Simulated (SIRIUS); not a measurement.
System: GaAs, space group P-6m2 (No. 187) (cell built by us, not taken from a database).

Starting cell:
```xyz
2
Lattice="3.6064 0.0000 0.0000 -1.8032 3.1232 0.0000 0.0000 0.0000 3.5732" Properties=species:S:1:pos:R:3 pbc="T T T"
Ga    0.0000    2.0822    1.7866
As    0.0000    0.0000    0.0000
```

Calculation (SIRIUS 7.12.0): all-electron LAPW DFT, no spin polarisation; energies at scaled volumes of the given cell, shape and fractions fixed, counted from the fit's minimum, third-order Birch-Murnaghan fit. Level: PBE.

k mesh 9×9×8; occupations Fermi–Dirac; smearing width 0.05 eV; potentials all electron FP LAPW; program settings basis apw+lo standard, gk cutoff 3.5 1/bohr, pw cutoff 20 1/bohr.

Predict the energy against volume. The volume takes the values 18.92, 19.32, 19.72, 20.12, 20.53, 20.93, 21.33 Å³/atom.

A third-order Birch–Murnaghan fit gives V0 = 19.96 Å³/atom, B0 = 64.7 GPa and B′ = 4.3. The energy is 12.03 meV/atom at volume 18.92 Å³/atom and 16.98 meV/atom at 21.33 Å³/atom; the lowest computed point is at volume 20.12 Å³/atom (0.23 meV/atom), and no other minimum shows.

| volume (Å³/atom) | energy (meV/atom) |
| --- | --- |
| 18.92 | 12.03 |
| 19.32 | 4.33 |
| 19.72 | 0.61 |
| 20.12 | 0.23 |
| 20.53 | 3.15 |
| 20.93 | 8.79 |
| 21.33 | 16.98 |

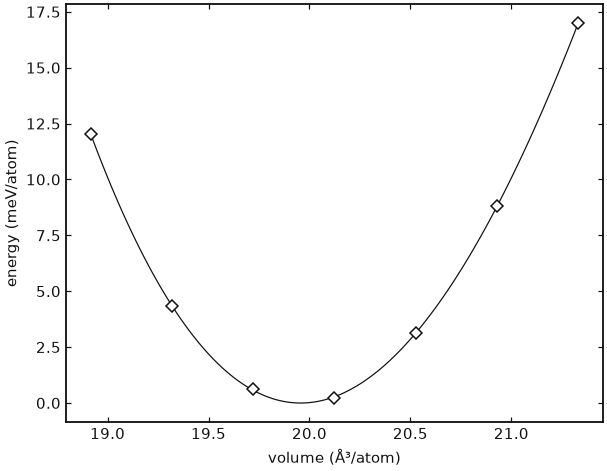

Caveats: shape and atomic fractions are frozen while scaling, which makes layered, chain and framework solids too stiff.

Cost: the PBE equation of state behind this (2 atoms in its input) needed 6.6 min of wall time on one thread of Arm Neoverse V2. The host was shared, so the time is rough.
